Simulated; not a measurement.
Run report: WC, geometry relaxation

The run: geometry relaxation of WC (P-6m2, 2 atoms in the cell). Method and program: DFT PBEsol, scalar-relativistic, plane waves, PAW, no spin polarisation.

The structure derives from an entry of the Crystallography Open Database. It belongs to a series of runs on one base structure; here: volume × 0.98. Figures and captions count atoms from 1; the log counts them from 0 in places.

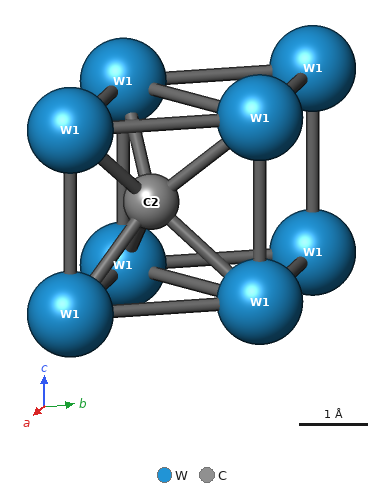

*The input geometry (ball-and-stick view of the cell of the calculation, seen slightly off an axis; atoms are numbered from 1 in the order of the input). An atom can appear more than once, as a periodic image.*

Near neighbours in the periodic cell (some may lie outside the picture): W has 6 C at 2.18 Å and 8 W at 2.81 to 2.88 Å; C has 6 W at 2.18 Å.

The input:
```yaml
crystal:
  lattice:
    - [2.8803812031, 0.0, 0.0]
    - [-1.4401906015, 2.4944832945, 0.0]
    - [0.0, 0.0, 2.8063444155]
  atoms:
    - { symbol: W, position: [0.0, 0.0, 0.0] }
    - { symbol: C, position: [0.6666666667, 0.3333333333, 0.5] }
basis:
  ecutwfc: 420
  ecutrho_ratio: 4
kpoints:
  mp_grid: { grid: [10, 10, 8] }
hamiltonian:
  xc: pbesol
scf:
  occupations: { method: gaussian, width: 0.05 }
output:
  forces: true
  stress: true
  eigenvalues: true
relax:
  f_tol: 0.01
  max_steps: 40
  cell: { stress_tol: 0.1, fix: [volume] }
```

Machine: 4 threads of Arm Neoverse V1, 24 GiB of memory available, shared host.

Run as:
```bash
dft run input.yaml --threads 4 --pin off --max-ram 8192MiB --backend cpu --events-out ev --progress --plain --runs-dir out
```

Output:
```
Engine: dft, aarch64-unknown-linux-gnu
Pseudopotentials: kind: paw
Pseudopotential: W, paw, valence charge 14, recommended cutoff 420 eV (normal), W.paw
Pseudopotential: C, paw, valence charge 4, recommended cutoff 420 eV (normal), C.paw
Functional definition: PBEsol
  exchange = pbesol_x
  correlation = pbesol_c
Crystal: 2 atoms, lattice volume = 20.164 Å³
Basis set: ecut = 420 eV, 405 PW (Γ), exchange–correlation on 40×40×40 points (8 copies of the dense FFT grid, shifted against one another)
Bands: 13, of which v1, the nominal top of the filled ones, is band 9 counted from 1 (8 counted from 0)
Symmetry: 12 space group operations
Space group: P-6m2 (ITA 187), of the structure as read, at distance tolerance 2.7e-5 Å
k-points: 70 of 800 (time reversal used)
Non-local potential: W, projectors of the file, l = 0: 3, l = 1: 2, l = 2: 2, l = 3: 1
Non-local potential: C, projectors of the file, l = 0: 2, l = 1: 2, l = 2: 1
PAW form: soft (Blöchl's): semilocal exchange-correlation on the pseudo side does not see the compensation charge
PAW frozen core: W, regenerated for the run's functional, and the local potential with it (the file was generated under x = pbe(κ = 0.804, μ = 0.2195149727645171), c = pbe(β = 0.06672455060314922))
PAW frozen core: C, regenerated for the run's functional, and the local potential with it (the file was generated under x = pbe(κ = 0.804, μ = 0.2195149727645171), c = pbe(β = 0.06672455060314922))
PAW one-centre angular grid: W, 590 points (default); XC on 64 Gauss nodes
PAW one-centre angular grid: C, 110 points (default); XC on 64 Gauss nodes
Initial density: superposition of atomic densities (neutral atoms: chi_scale 0, normalization atom), corrected by the library's trained network
Initial wavefunctions: pseudopotential atomic-orbital guess
Functional: x = pbesol(κ = 0.804, μ = 0.12345679012345678), c = pbesol(β = 0.046)
SCF iter   1: F=—  HF=-10503.728449 eV  |F-HF|=—  |Δ(HF+E_count)|=         —  Δρ=1.26e-2  dr2=2.80e-2  ethr=1.77e-3  ⟨swp⟩=5.8  Hψ=4569  notcnv=0
preconditioner: auto → none  [insulator: Δε(μ)=0.273 eV  Ē_g=10.357 eV  σ=0.050 eV  W_gap=0.55  n_scr=8 (ndim 8)  ℏωp=26.1 eV  f_vac=0.000  D(μ)=0.33/eV (n_scr^D=0)  ε∞_Penn≈7.4]
SCF iter   2: F=—  HF=-10503.724396 eV  |F-HF|=—  |Δ(HF+E_count)|=   4.05e-3  Δρ=5.31e-3  dr2=4.43e-3  ethr=1.56e-4  ⟨swp⟩=2.0  Hψ=1600  notcnv=0  defer=3
SCF iter   3: F=—  HF=-10503.723962 eV  |F-HF|=—  |Δ(HF+E_count)|=   4.34e-4  Δρ=6.37e-4  dr2=2.31e-5  ethr=2.46e-5  ⟨swp⟩=2.2  Hψ=1203  notcnv=0  defer=3
SCF iter   4: F=—  HF=-10503.723965 eV  |F-HF|=—  |Δ(HF+E_count)|=   3.23e-6  Δρ=1.61e-4  dr2=1.23e-6  ethr=1.28e-7  ⟨swp⟩=2.4  Hψ=1476  notcnv=0  defer=3
iter 5 did not close the SCF: its close was put off for the readings that it lacked (scf_convergence_deferred on its scf_iter line)
SCF iter   5: F=-10503.723966 eV  HF=-10503.723966 eV  |F-HF|=4.93e-9  |Δ(HF+E_count)|=   9.61e-7  Δρ=9.07e-6  dr2=9.23e-9  ethr=6.83e-9  ⟨swp⟩=1.5  Hψ=1158  notcnv=0  defer=3
SCF iter   6: F=-10503.723966 eV  HF=-10503.723966 eV  |F-HF|=2.18e-11  |Δ(HF+E_count)|=   1.48e-9  Δρ=1.15e-6  dr2=9.55e-11  ethr=5.13e-11  ⟨swp⟩=2.2  Hψ=3104  notcnv=0
SCF 1 converged in 6 iterations: F = -10503.723966 eV  dr2 = 9.55e-11
  greatest PAW one-centre occupation: 1.000 electrons in one spin orbital (limit 2), on the W atom at site 0 (counted from 0), in its partial waves of l = 0
relax step   1: F+E_penalty+E_count = -10503.72396604 eV  Δ(F+E_penalty+E_count) = +0.000e0 eV  max|allowed force component| = 1.897e-16 eV/Å  Δτ_max = 0.0000 Å  P = +8.633 GPa  Ω = 20.164 Å³  fix = [volume]  reactions: volume +8.633 GPa  (6 SCF iters, dr2 threshold 1.00e-7 eV, accepted)
Initial density: handed on by an earlier stage of this run
Initial wavefunctions: those handed on with the density
iter 1 solved again at ethr=4.70e-7 eV; its pass at ethr=3.10e-3 eV (dr2=8.46e-5 eV) is discarded
SCF iter   1: F=—  HF=-10503.723817 eV  |F-HF|=—  |Δ(HF+E_count)|=         —  Δρ=6.95e-4  dr2=1.14e-4  ethr=4.70e-7  ⟨swp⟩=2.0  Hψ=5736  notcnv=0
preconditioner: auto → none  [insulator: Δε(μ)=0.217 eV  Ē_g=10.380 eV  σ=0.050 eV  W_gap=0.55  n_scr=8 (ndim 8)  ℏωp=26.1 eV  f_vac=0.000  D(μ)=0.34/eV (n_scr^D=0)  ε∞_Penn≈7.3]
SCF iter   2: F=—  HF=-10503.723773 eV  |F-HF|=—  |Δ(HF+E_count)|=   4.40e-5  Δρ=2.19e-4  dr2=9.54e-6  ethr=4.70e-7  ⟨swp⟩=2.3  Hψ=1307  notcnv=0
iter 3 did not close the SCF: its close was put off for the readings that it lacked (scf_convergence_deferred on its scf_iter line)
SCF iter   3: F=-10503.723770 eV  HF=-10503.723770 eV  |F-HF|=7.38e-8  |Δ(HF+E_count)|=   2.70e-6  Δρ=4.22e-5  dr2=1.91e-7  ethr=5.30e-8  ⟨swp⟩=2.2  Hψ=1183  notcnv=0
iter 4 did not close the SCF: its close was put off for the readings that it lacked (scf_convergence_deferred on its scf_iter line)
SCF iter   4: F=-10503.723770 eV  HF=-10503.723770 eV  |F-HF|=2.06e-10  |Δ(HF+E_count)|=   1.67e-8  Δρ=5.86e-6  dr2=2.83e-9  ethr=1.06e-9  ⟨swp⟩=2.3  Hψ=1274  notcnv=0
iter 5 did not close the SCF: its close was put off for the readings that it lacked (scf_convergence_deferred on its scf_iter line)
SCF iter   5: F=-10503.723770 eV  HF=-10503.723770 eV  |F-HF|=0.00e0  |Δ(HF+E_count)|=  1.95e-10  Δρ=4.69e-7  dr2=1.44e-11  ethr=1.57e-11  ⟨swp⟩=2.6  Hψ=1422  notcnv=0
SCF iter   6: F=-10503.723770 eV  HF=-10503.723770 eV  |F-HF|=1.82e-12  |Δ(HF+E_count)|=  5.46e-12  Δρ=7.51e-8  dr2=4.39e-13  ethr=1.00e-12  ⟨swp⟩=1.0  Hψ=2102  notcnv=0
SCF 2 converged in 6 iterations: F = -10503.723770 eV  dr2 = 4.39e-13
relax step   2: F+E_penalty+E_count = -10503.72377024 eV  Δ(F+E_penalty+E_count) = +1.958e-4 eV  max|allowed force component| = 1.619e-16 eV/Å  Δτ_max = 0.0000 Å  P = +8.466 GPa  Ω = 20.164 Å³  energy of the carried Pulay correction = -3.203e-7 eV  fix = [volume]  (6 SCF iters, dr2 threshold 2.00e-7 eV, rejected (line search))
iter 1 solved again at ethr=1.99e-7 eV; its pass at ethr=3.10e-3 eV (dr2=3.58e-5 eV) is discarded
SCF iter   1: F=—  HF=-10503.724062 eV  |F-HF|=—  |Δ(HF+E_count)|=         —  Δρ=4.50e-4  dr2=4.76e-5  ethr=1.99e-7  ⟨swp⟩=2.0  Hψ=5551  notcnv=0
preconditioner: auto → none  [metal: Δε(μ)=0.038 eV  Ē_g=10.386 eV  σ=0.050 eV  W_gap=0.39  n_scr=8 (ndim 8)  ℏωp=26.1 eV  f_vac=0.000  D(μ)=0.29/eV (n_scr^D=0)]
SCF iter   2: F=—  HF=-10503.724041 eV  |F-HF|=—  |Δ(HF+E_count)|=   2.12e-5  Δρ=1.43e-4  dr2=4.01e-6  ethr=1.99e-7  ⟨swp⟩=2.3  Hψ=1310  notcnv=0
SCF iter   3: F=—  HF=-10503.724040 eV  |F-HF|=—  |Δ(HF+E_count)|=   1.48e-6  Δρ=2.74e-5  dr2=7.90e-8  ethr=2.23e-8  ⟨swp⟩=2.2  Hψ=1186  notcnv=0
SCF iter   4: F=—  HF=-10503.724040 eV  |F-HF|=—  |Δ(HF+E_count)|=   5.97e-8  Δρ=3.73e-6  dr2=1.15e-9  ethr=4.39e-10  ⟨swp⟩=2.4  Hψ=1291  notcnv=0
iter 5 did not close the SCF: its close was put off for the readings that it lacked (scf_convergence_deferred on its scf_iter line)
SCF iter   5: F=-10503.724040 eV  HF=-10503.724040 eV  |F-HF|=3.64e-12  |Δ(HF+E_count)|=  8.00e-11  Δρ=2.92e-7  dr2=6.41e-12  ethr=6.36e-12  ⟨swp⟩=2.6  Hψ=1434  notcnv=0
SCF iter   6: F=-10503.724040 eV  HF=-10503.724040 eV  |F-HF|=3.64e-12  |Δ(HF+E_count)|=    0.00e0  Δρ=5.29e-8  dr2=1.92e-13  ethr=1.00e-12  ⟨swp⟩=3.0  Hψ=3009  notcnv=0
SCF 3 converged in 6 iterations: F = -10503.724040 eV  dr2 = 1.92e-13
relax step   3: F+E_penalty+E_count = -10503.72403982 eV  Δ(F+E_penalty+E_count) = -7.379e-5 eV  max|allowed force component| = 1.654e-16 eV/Å  Δτ_max = 0.0000 Å  P = +8.573 GPa  Ω = 20.164 Å³  energy of the carried Pulay correction = -1.110e-7 eV  fix = [volume]  reactions: volume +8.573 GPa  (6 SCF iters, accepted)
Initial wavefunctions: pseudopotential atomic-orbital guess (no wavefunctions were taken with the density)
iter 1 solved again at ethr=8.19e-8 eV; its pass at ethr=3.10e-3 eV (dr2=1.47e-5 eV) is discarded
SCF iter   1: F=—  HF=-10503.724044 eV  |F-HF|=—  |Δ(HF+E_count)|=         —  Δρ=7.36e-5  dr2=2.30e-8  ethr=8.19e-8  ⟨swp⟩=3.1  Hψ=7109  notcnv=0
preconditioner: auto → none  [metal: Δε(μ)=0.034 eV  Ē_g=10.386 eV  σ=0.050 eV  W_gap=0.36  n_scr=8 (ndim 8)  ℏωp=26.1 eV  f_vac=0.000  D(μ)=0.30/eV (n_scr^D=0)]
SCF iter   2: F=—  HF=-10503.724040 eV  |F-HF|=—  |Δ(HF+E_count)|=   4.63e-6  Δρ=3.68e-5  dr2=5.79e-9  ethr=1.28e-10  ⟨swp⟩=2.5  Hψ=1532  notcnv=0
SCF iter   3: F=—  HF=-10503.724040 eV  |F-HF|=—  |Δ(HF+E_count)|=   1.10e-7  Δρ=8.42e-7  dr2=1.04e-10  ethr=3.22e-11  ⟨swp⟩=1.0  Hψ=910  notcnv=0
iter 4 did not close the SCF: its close was put off for the readings that it lacked (scf_convergence_deferred on its scf_iter line)
SCF iter   4: F=-10503.724040 eV  HF=-10503.724040 eV  |F-HF|=3.64e-12  |Δ(HF+E_count)|=  7.28e-12  Δρ=2.32e-7  dr2=8.07e-12  ethr=1.00e-12  ⟨swp⟩=2.1  Hψ=1182  notcnv=0
iter 5 did not close the SCF: its close was put off for the readings that it lacked (scf_convergence_deferred on its scf_iter line)
SCF iter   5: F=-10503.724040 eV  HF=-10503.724040 eV  |F-HF|=1.82e-12  |Δ(HF+E_count)|=    0.00e0  Δρ=7.02e-8  dr2=6.46e-13  ethr=1.00e-12  ⟨swp⟩=1.0  Hψ=910  notcnv=0
iter 6 did not close the SCF: its close was put off for the readings that it lacked (scf_convergence_deferred on its scf_iter line)
SCF iter   6: F=-10503.724040 eV  HF=-10503.724040 eV  |F-HF|=9.09e-12  |Δ(HF+E_count)|=  3.64e-12  Δρ=4.69e-9  dr2=1.48e-15  ethr=1.00e-12  ⟨swp⟩=1.0  Hψ=910  notcnv=0
iter 7 did not close the SCF: its close was put off for the readings that it lacked (scf_convergence_deferred on its scf_iter line)
SCF iter   7: F=-10503.724040 eV  HF=-10503.724040 eV  |F-HF|=3.64e-12  |Δ(HF+E_count)|=  1.82e-12  Δρ=1.01e-9  dr2=1.91e-16  ethr=1.00e-12  ⟨swp⟩=1.0  Hψ=910  notcnv=0
SCF iter   8: F=-10503.724040 eV  HF=-10503.724040 eV  |F-HF|=1.82e-12  |Δ(HF+E_count)|=    0.00e0  Δρ=4.69e-10  dr2=4.63e-17  ethr=1.00e-12  ⟨swp⟩=1.1  Hψ=2109  notcnv=0
SCF 4 converged in 8 iterations: F = -10503.724040 eV  dr2 = 4.63e-17
relax step   4: F+E_penalty+E_count = -10503.72403977 eV  Δ(F+E_penalty+E_count) = +5.128e-8 eV  max|allowed force component| = 1.654e-16 eV/Å  Δτ_max = 0.0000 Å  P = +8.572 GPa  Ω = 20.164 Å³  fix = [volume]  reactions: volume +8.572 GPa  stress off target by 7.16e-3 GPa on what of the cell is left free  SCF on the basis re-selected at this cell (its energy is not comparable with the rows above)  (8 SCF iters)
```

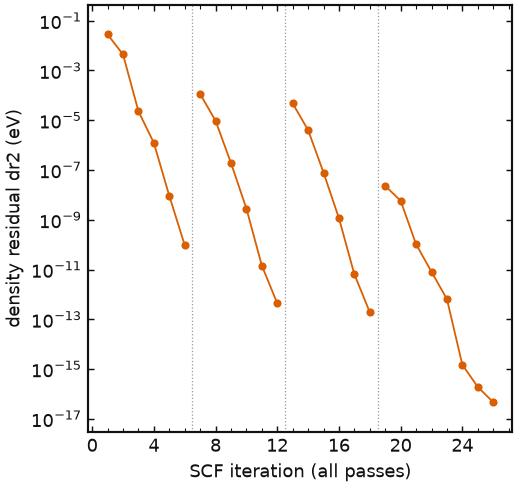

*Convergence of the self-consistent field: density residual dr2 against the SCF iteration. The dotted lines part the SCF passes of the relaxation: geometry steps, rejected trials and re-solves on a re-selected basis.*

The passes take 6, 6, 6 and 8 iterations.

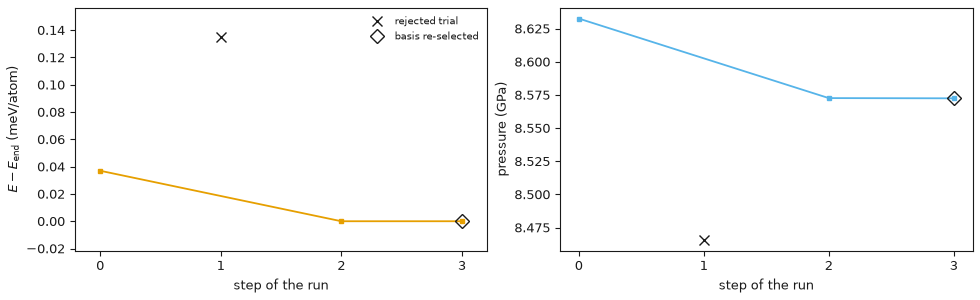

*Progress of the relaxation, step by step (the first geometry is step 0 here and step 1 in the log).*

Over 2 geometry steps the energy falls by next to nothing (0.0 meV per atom). All forces vanish by symmetry, so only the cell relaxes. The pressure goes from 8.63 to 8.57 GPa. The line search rejected the trial step at point 1 (counted from 0) and went back. No atom moves by more than 0.005 Å relative to the cell. The space group stays P-6m2 (No. 187). A last SCF at the same geometry on a re-selected plane-wave basis shifts the energy by next to nothing (0.0 meV per atom).

```
basis re-selected at this cell: Δ(F+E_penalty+E_count) = +5.128e-8 eV, ΔP = -0.000 GPa vs the last step (what re-selecting the basis moved, of the pressure what is left beyond the Pulay correction that the steps carried, after the strain that the cell walked since its last selection, with what the two solves' SCF thresholds leave and, on support functions, any second-order correction that the steps lacked; it is no measure of the basis error at this ecutwfc). This SCF's stress stands 7.16e-3 GPa from its target on what of the cell is left free (relax.cell.stress_tol is 1.00e-1 GPa) and its largest allowed force component is 1.65e-16 eV/Å (relax.f_tol is 1.00e-2 eV/Å): within both
SCF converged after 8 iterations
Free energy (F): -10503.724040 eV
Harris-Foulkes:  -10503.724040 eV  (|F-HF|=1.82e-12)
Internal energy: -10503.723665 eV  (E = F + TS)
E sigma→0 (E₀):  -10503.723852 eV
Entropy (-TS):   -0.000375 eV (-0.187 meV/atom)
Fermi energy:    21.163207 eV
--- Per-component energies (eV) ---
  E_band       = -48.995746
  E_kinetic    = 544.193298
  E_local      = -646.238450  (includes V_loc(G=0)·N_el)
  E_nonlocal   = 28.326182
  E_hartree    = 229.651476
  E_xc         = -315.282499
  E_vxc        = -301.020416  (∫ρ·V_xc dr)
  E_paw        = -8531.048309  (= ΣΔE_a)
  E_vpaw       = -133.559243  (= ΣTr[D̂ρ^β])
  E_aug_tail   = -0.000069  (compensation charges beyond the density's cutoff)
  E_ewald      = -1813.568187
  E_core_change = 0.242893  (= ΣΔE_core)
  E_smearing   = -0.000375  (= −TS)
  E_closure    = 0.000000  (closes the sum)
  Σ components = -10503.724040   (vs F -10503.724040, Δ=0.00e0)
--- Forces (eV/Å), atoms counted from 1 ---
  atom   1  W     -0.00000000     0.00000000     0.00000000
  atom   2  C      0.00000000     0.00000000     0.00000000
  max |Σ_I F_I| component: 4.33e-16 eV/Å
--- Stress (GPa, compression-positive) ---
        8.576036       0.000000      -0.000000
        0.000000       8.576036       0.000000
       -0.000000       0.000000       8.565292
  P = ⅓ Tr σ = 8.5725 GPa (85.725 kbar)
--- Band table (eV; the first three rows and the last of 70) ---
  k-point 0: bands = ["-52.6927", "-16.7146", "-16.5907", "-16.5907", "6.4788", "16.6271", "17.6650", "17.6650", "21.2422", "24.4824", "24.4824", "26.9254", "26.9254"]
  k-point 1: bands = ["-52.6858", "-16.8426", "-16.5797", "-16.5797", "6.8736", "16.4259", "17.8421", "17.8421", "21.2516", "23.3389", "23.3389", "27.4811", "27.4811"]
  k-point 2: bands = ["-52.6690", "-17.1421", "-16.5529", "-16.5529", "7.9521", "15.3918", "18.3128", "18.3128", "21.7587", "21.7587", "22.0998", "27.2515", "27.2515"]
  k-point 69: bands = ["-52.5722", "-17.3287", "-17.1909", "-17.0183", "10.0176", "13.7890", "15.5439", "19.4723", "20.3617", "25.8763", "27.7862", "28.5771", "30.7584"]
--- Relaxed structure (3 steps of the walk, 2 accepted, 1 SCFs on fresh bases) ---
  F+E_penalty+E_count = -10503.72403977 eV   max|allowed force component| = 1.654e-16 eV/Å   (the final SCF, on the basis selected at the relaxed cell)
  cell:  # Å, volume = 20.1638 Å³
    - [2.8789123299907544, -2.8852784042064668e-11, 2.719348266817756e-20]
    - [-1.4394561649703899, 2.493211213054668, -1.3596741333851933e-20]
    - [2.6494506401170223e-20, 9.266827038209747e-34, 2.809208841385938]
  atoms:
    - { symbol: W, position: [-3.700743415524894e-17, 2.0588685432370777e-34, 6.576822335765441e-35] }
    - { symbol: C, position: [0.6666666666666666, 0.33333333333333326, 0.5] }
```

Trajectory as extended XYZ (Å, eV, eV/Å), 4 frames, from step=1 to step=4:
```
2
Lattice="2.8804 0.0000 0.0000 -1.4402 2.4945 0.0000 0.0000 0.0000 2.8063" Properties=species:S:1:pos:R:3:forces:R:3 step=1 energy=-10503.72397 pressure_GPa=8.63
W     0.0000    0.0000    0.0000    0.0000   0.0000   0.0000
C     1.4402    0.8315    1.4032    0.0000   0.0000   0.0000
2
Lattice="2.8761 0.0000 0.0000 -1.4381 2.4908 0.0000 0.0000 0.0000 2.8146" Properties=species:S:1:pos:R:3:forces:R:3 step=2 energy=-10503.72377 pressure_GPa=8.47 accepted=F
W     0.0000    0.0000    0.0000    0.0000   0.0000   0.0000
C     1.4381    0.8303    1.4073    0.0000   0.0000   0.0000
2
Lattice="2.8789 0.0000 0.0000 -1.4395 2.4932 0.0000 0.0000 0.0000 2.8092" Properties=species:S:1:pos:R:3:forces:R:3 step=3 energy=-10503.72404 pressure_GPa=8.57
W     0.0000    0.0000    0.0000    0.0000   0.0000   0.0000
C     1.4395    0.8311    1.4046    0.0000   0.0000   0.0000
2
Lattice="2.8789 0.0000 0.0000 -1.4395 2.4932 0.0000 0.0000 0.0000 2.8092" Properties=species:S:1:pos:R:3:forces:R:3 step=4 energy=-10503.72404 pressure_GPa=8.57
W     0.0000    0.0000    0.0000    0.0000   0.0000   0.0000
C     1.4395    0.8311    1.4046    0.0000   0.0000   0.0000
```

Summary:

| quantity | value |
| --- | --- |
| outcome | converged |
| space group (tolerance 0.01 Å) | P-6m2 (187) |
| electrons treated | 18 |
| free energy | −10503.7240 eV |
| Fermi energy | 21.163 eV |
| gap on the k-point mesh | none (metallic) |
| pressure | 8.57 GPa |
| final volume | 20.16 Å³ |
| largest force (length of the vector) at the end | under 0.001 eV/Å |
| final cell | a = 2.879 Å, b = 2.879 Å, c = 2.809 Å, α = 90.00°, β = 90.00°, γ = 120.00° |
| wall time | 3.1 s (CPU time 11 s) |
| peak memory | 0.24 GiB |

Notes:

Spin–orbit coupling is left out, which matters for W. The cell is under a pressure of 8.6 GPa at this level, so it is not at its equilibrium volume.
